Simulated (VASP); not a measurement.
# Adsorption of SiH3Cl on the (1 1 1) face of CuI, part 4 of 7

Does SiH3Cl stick to the (1 1 1) face of CuI, and does it stay whole? The molecule starts over a bridge site, upright. The start is a cell from a database of measured crystal structures.

VASP 6.6.1, plane waves and PAW; the level of theory is named at each step.

So far. Step 4 (The free molecule): The run ended after 5 ionic steps, 0.037 eV below its first step, once the forces on the free atoms met EDIFFG = -0.03. Step 4 (The free molecule): Energy at zero smearing: -19.45585 eV.

The database entry behind the starting cell differs from later determinations by our own check (about 0.15 % long (mineral sample)), so it need not match the best structure at ambient conditions.

## (5) The molecule on the surface

This step: LDA, no spin polarisation; plane waves and PAW (Cu, I, Si, Cl, H) (VASP 6.6.1).

System of this step: Cu8SiH3I8Cl. The cell holds 21 atoms: 8 Cu, 8 I, 1 Si, 1 Cl and 3 H. Cell: a = 8.574 Å, b = 8.574 Å, c = 24.960 Å, α = 90.0°, β = 90.0°, γ = 120.0°. It derives from CuI. SiH3Cl (upright) over a bridge site of the (1 1 1) slab of CuI, cut from the database cell. Vacuum lies along c.

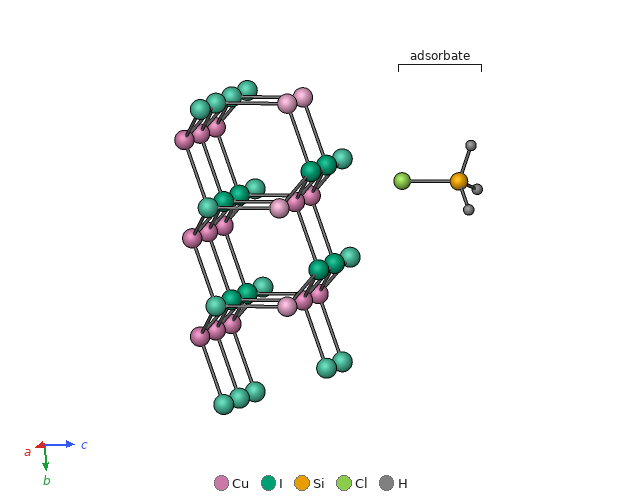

The cell of this step (copper pink, iodine teal, silicon orange, chlorine green, hydrogen grey). Some periodic images of atoms are drawn too.

The molecule is set on the slab as cut, not on the relaxed one, and relaxes with the free layers. ISYM = 0 lifts the symmetry, but a start on a mirror plane can still stay on it.

The input, INCAR:

```
SYSTEM = Cu8SiH3I8Cl
PREC = Normal
ENCUT = 300
EDIFF = 1E-05
NELM = 120
ISMEAR = 0
SIGMA = 0.05
LREAL = Auto
ALGO = Fast
GGA = CA
NBANDS = 100
LORBIT = 11
LWAVE = .FALSE.
LCHARG = .FALSE.
NCORE = 4
IBRION = 2
NSW = 60
ISIF = 2
EDIFFG = -0.03
POTIM = 0.4
MAXMIX = 40
IDIPOL = 3
LDIPOL = .TRUE.
DIPOL = 0.5 0.5 0.46
ISYM = 0
```

The input, POSCAR:

```
Cu8SiH3I8Cl
1.0
    8.5743768287      0.0000000000      0.0000000000
   -4.2871884143      7.4256281552      0.0000000000
    0.0000000000      0.0000000000     24.9595933526
Cu I Si Cl H
8 8 1 1 3
Selective dynamics
Direct
    0.5000000000      0.0000000000      0.3076973200  F F F
    0.5000000000      0.5000000000      0.3076973200  F F F
    0.0000000000      0.0000000000      0.3076973200  F F F
    0.0000000000      0.5000000000      0.3076973200  F F F
    0.6666666700      0.8333333300      0.4479429800  T T T
    0.6666666700      0.3333333300      0.4479429800  T T T
    0.1666666700      0.8333333300      0.4479429800  T T T
    0.1666666700      0.3333333300      0.4479429800  T T T
    0.1666666700      0.8333333300      0.3427587400  F F F
    0.1666666700      0.3333333300      0.3427587400  F F F
    0.6666666700      0.8333333300      0.3427587400  F F F
    0.6666666700      0.3333333300      0.3427587400  F F F
    0.3333333300      0.6666666700      0.4830044000  T T T
    0.3333333300      0.1666666700      0.4830044000  T T T
    0.8333333300      0.6666666700      0.4830044000  T T T
    0.8333333300      0.1666666700      0.4830044000  T T T
    0.2500000000      0.2500000000      0.6726629400  T T T
    0.2500000000      0.2500000000      0.5887753500  T T T
    0.2020493000      0.0697518700      0.6923026800  T T T
    0.1177097500      0.2979514600      0.6923026800  T T T
    0.4302528000      0.3822970700      0.6923026800  T T T
```

The input, KPOINTS:

```
Automatic mesh
0
Gamma
2 2 1
0 0 0
```

Potentials, in the order of the species: Cu, I, Si, Cl and H (LDA family, release 64).

The run is started by

```sh
mpirun -np 4 vasp_std
```

Output:

```text
[banner, memory and clock lines left out]
running    4 mpi-ranks, on    1 nodes
[...]
LDA part: xc-table for (Slater(with rela. corr.)+CA(PZ))
 , standard interpolation
 POSCAR, INCAR and KPOINTS ok, starting setup
[...]
entering main loop
       N       E                     dE             d eps       ncg     rms          rms(c)
DAV:   1     0.108694302481E+04    0.10869E+04   -0.39184E+04   800   0.814E+02
DAV:   2     0.957919980776E+02   -0.99115E+03   -0.92890E+03   888   0.263E+02
DAV:   3    -0.640931850635E+02   -0.15989E+03   -0.15672E+03  1248   0.116E+02
DAV:   4    -0.742905683794E+02   -0.10197E+02   -0.10120E+02  1272   0.369E+01
[...]
RMM:  22    -0.706468600025E+02   -0.18766E-04   -0.32926E-06   484   0.931E-03    0.297E-03
RMM:  23    -0.706468832527E+02   -0.23250E-04   -0.36419E-06   483   0.833E-03    0.157E-03
RMM:  24    -0.706468905974E+02   -0.73447E-05   -0.16452E-06   444   0.581E-03
   1 F= -.70646891E+02 E0= -.70646891E+02  d E =-.706469E+02
[... from here on, the cycles between the ionic steps are left out ...]
   2 F= -.70848922E+02 E0= -.70848922E+02  d E =-.202031E+00
   6 F= -.71162024E+02 E0= -.71162024E+02  d E =-.298209E+00
  11 F= -.71223932E+02 E0= -.71223932E+02  d E =-.122839E-01
  16 F= -.71236198E+02 E0= -.71236198E+02  d E =-.487559E-02
  21 F= -.71239705E+02 E0= -.71239705E+02  d E =-.290761E-02
  26 F= -.71244822E+02 E0= -.71244822E+02  d E =-.486144E-02
  31 F= -.71247809E+02 E0= -.71247809E+02  d E =-.402470E-03
  36 F= -.71248619E+02 E0= -.71248619E+02  d E =-.121257E-02
  41 F= -.71250445E+02 E0= -.71250445E+02  d E =-.790399E-03
  46 F= -.71252431E+02 E0= -.71252431E+02  d E =-.492656E-03
  51 F= -.71255280E+02 E0= -.71255280E+02  d E =-.183090E-02
  56 F= -.71259133E+02 E0= -.71259133E+02  d E =-.385310E-02
  59 F= -.71261065E+02 E0= -.71261065E+02  d E =-.193182E-02
  60 F= -.71261832E+02 E0= -.71261832E+02  d E =-.269919E-02
[...]
```

Elapsed: 16 min, on 4 MPI ranks of AMD EPYC 7R43, shared host; peak memory 0.82 GiB.

From OUTCAR (step 5):

```text
 dipolmoment           0.000000      0.000000      0.295441 electrons x Angstroem

 k-point     1 :       0.0000    0.0000    0.0000
  band No.  band energies     occupation
    ...
     75      -2.6709      2.00000
     76      -2.5580      2.00000
     77      -2.5554      2.00000
     78      -1.7035      2.00000
     79      -1.6941      2.00000
     80      -0.8872      0.00000
     81      -0.2099      0.00000
     82      -0.2042      0.00000
     83      -0.1757      0.00000
     84       0.3195      0.00000
    ...

  Total      -13.9966174    -14.1306429     -6.5850207     -0.1287141      0.1045826     -0.1819494
  in kB      -14.1110849    -14.2462065     -6.6388745     -0.1297667      0.1054379     -0.1834375
  external PRESSURE =     -11.6653886 kB  Pullay stress =       0.0000000 kB

 POSITION                                       TOTAL-FORCE (eV/Angst)
 -----------------------------------------------------------------------------------
      4.28719      0.00000      7.68000        -0.004139      0.001127      1.080445
      2.14359      3.71281      7.68000         0.000659     -0.004897      1.084379
      0.00000      0.00000      7.68000         0.004538      0.000618      1.084294
     -2.14359      3.71281      7.68000        -0.000786      0.000595      1.071022
      2.17026      6.17110     11.23166        -0.030018      0.021416     -0.020483
      4.33104      2.46317     11.23310        -0.030465      0.018601     -0.031394
     -2.11354      6.15663     11.23503        -0.019327      0.006900     -0.042444
      0.01648      2.46546     11.23823        -0.045717      0.027006     -0.040657
     -2.14359      6.18802      8.55512         0.013517     -0.038466     -1.061698
      0.00000      2.47521      8.55512        -0.017558      0.009451     -1.045682
      2.14359      6.18802      8.55512         0.007097     -0.004701     -1.013670
      4.28719      2.47521      8.55512         0.038648      0.006439     -1.058641
      0.02388      4.93759     11.85464         0.034413     -0.025521     -0.021920
      2.16457      1.22204     11.74061         0.060907     -0.000630      0.014009
[...]
-----------------------------------------------------------------------------------
    total drift:                               -0.046051      0.039909     -0.053381

  FREE ENERGIE OF THE ION-ELECTRON SYSTEM (eV)
  ---------------------------------------------------
  free  energy   TOTEN  =       -71.2618320008 eV

  energy  without entropy=      -71.2618320008  energy(sigma->0) =      -71.26183200

 vacuum level on the upper side and lower side of the slab         2.921         2.088

[... 3 parts as in an earlier step ...]

[... 11 further parts left out ...]
[key lines of the parts left out:]
E-fermi :  -1.4312
```

CONTCAR:

```
Cu8SiH3I8Cl
   1.00000000000000
     8.5743768287000002    0.0000000000000000    0.0000000000000000
    -4.2871884143000001    7.4256281552000001    0.0000000000000000
     0.0000000000000000    0.0000000000000000   24.9595933525999989
  Cu              I               Si              Cl              H
     8     8     1     1     3
Selective dynamics
Direct
     0.5000000000000000    0.0000000000000000    0.3076973200000026   F   F   F
     0.5000000000000000    0.5000000000000000    0.3076973200000026   F   F   F
     0.0000000000000000    0.0000000000000000    0.3076973200000026   F   F   F
     0.0000000000000000    0.5000000000000000    0.3076973200000026   F   F   F
     0.6686367965624437    0.8310546287396386    0.4499935648477831   T   T   T
     0.6709704333491309    0.3317117016515979    0.4500512804819397   T   T   T
     0.1680576193540098    0.8291059166337682    0.4501289221080628   T   T   T
     0.1679328433066296    0.3320208137181006    0.4502567655485358   T   T   T
     0.1666666699999979    0.8333333300000021    0.3427587400000007   F   F   F
     0.1666666699999979    0.3333333300000021    0.3427587400000007   F   F   F
     0.6666666699999979    0.8333333300000021    0.3427587400000007   F   F   F
     0.6666666699999979    0.3333333300000021    0.3427587400000007   F   F   F
     0.3352544639837104    0.6649385035349784    0.4749532942000712   T   T   T
     0.3347320076585443    0.1645703611146530    0.4703846549313025   T   T   T
     0.8353648041609110    0.6650796620969462    0.4743796513269705   T   T   T
     0.8351282643019995    0.1646120315456742    0.4749786708539435   T   T   T
     0.2423434991650667    0.2576871258443275    0.6800241519816836   T   T   T
     0.2242058029945567    0.2774379533448741    0.5987016965623884   T   T   T
     0.1976477563859427    0.0701961069349821    0.6927835827297321   T   T   T
     0.1124071318616538    0.3013858150671984    0.7059337141303665   T   T   T
     0.4304669100174289    0.3883895474232238    0.6964600889184152   T   T   T
```

The steps of the relaxation (22 of 60):

```
step  energy less that of the first step (eV)  largest force (eV/Å)
   1                                   0.0000                1.6840
   4                                  -0.3607                1.2744
   7                                  -0.5381                0.2890
   9                                  -0.5759                0.2397
  12                                  -0.5814                0.1173
  15                                  -0.5861                0.0889
  18                                  -0.5899                0.2373
  21                                  -0.5928                0.1502
  23                                  -0.5931                0.2078
  26                                  -0.5979                0.0994
  29                                  -0.6004                0.1073
  32                                  -0.6016                0.0483
  35                                  -0.6017                0.0505
  38                                  -0.6023                0.0476
  40                                  -0.6031                0.0524
  43                                  -0.6045                0.0517
  46                                  -0.6055                0.1061
  49                                  -0.6066                0.1541
  52                                  -0.6089                0.1713
  54                                  -0.6118                0.1338
  57                                  -0.6137                0.1402
  60                                  -0.6149                0.1777
```

The atoms that moved most (Å):

```
atom      dx      dy      dz  length
Cl18  -0.339   0.204   0.248   0.467
 H20  -0.060   0.026   0.340   0.346
 I14   0.021  -0.016  -0.315   0.316
 I15   0.024  -0.012  -0.215   0.217
Si17  -0.099   0.057   0.184   0.216
 I13   0.024  -0.013  -0.201   0.203
 I16   0.024  -0.015  -0.200   0.202
 H21  -0.024   0.045   0.104   0.116
```

The relaxed structure:

```xyz
21
Lattice="8.5744 0.0000 0.0000 -4.2872 7.4256 0.0000 0.0000 0.0000 24.9596" Properties=species:S:1:pos:R:3
Cu    4.2872    0.0000    7.6800
Cu    2.1436    3.7128    7.6800
Cu    0.0000    0.0000    7.6800
Cu   -2.1436    3.7128    7.6800
Cu    2.1703    6.1711   11.2317
Cu    4.3310    2.4632   11.2331
Cu   -2.1135    6.1566   11.2350
Cu    0.0165    2.4655   11.2382
I    -2.1436    6.1880    8.5551
I     0.0000    2.4752    8.5551
I     2.1436    6.1880    8.5551
I     4.2872    2.4752    8.5551
I     0.0239    4.9376   11.8546
I     2.1646    1.2220   11.7406
I     4.3114    4.9386   11.8403
I     6.4550    1.2223   11.8553
Si    0.9732    1.9135   16.9731
Cl    0.7330    2.0602   14.9434
H     1.3938    0.5213   17.2916
H    -0.3283    2.2380   17.6198
H     2.0259    2.8840   17.3834
```

The run used up its steps with a largest force of 0.18 eV/Å at its last finished step, so it is continued.

[end of part 4 of 7]

[Lines on the potential files, build, host, timing and source positions are cut from VASP's logs without a mark.]

[Logs are printed without paths, hosts, clocks, repeated set-up lines and the standing remarks that a program may print on its own settings, such as how far it seeks lower states.]

[Hosts, paths, dates, database ids (printed as entryN), source tags and the programs' standing remarks are cut or masked in the printed files.]

[Runs that stopped without an error message from VASP are left out.]

[In band tables of VASP the shares of atoms and orbitals are scaled to a sum of 1 inside the atoms' spheres.]
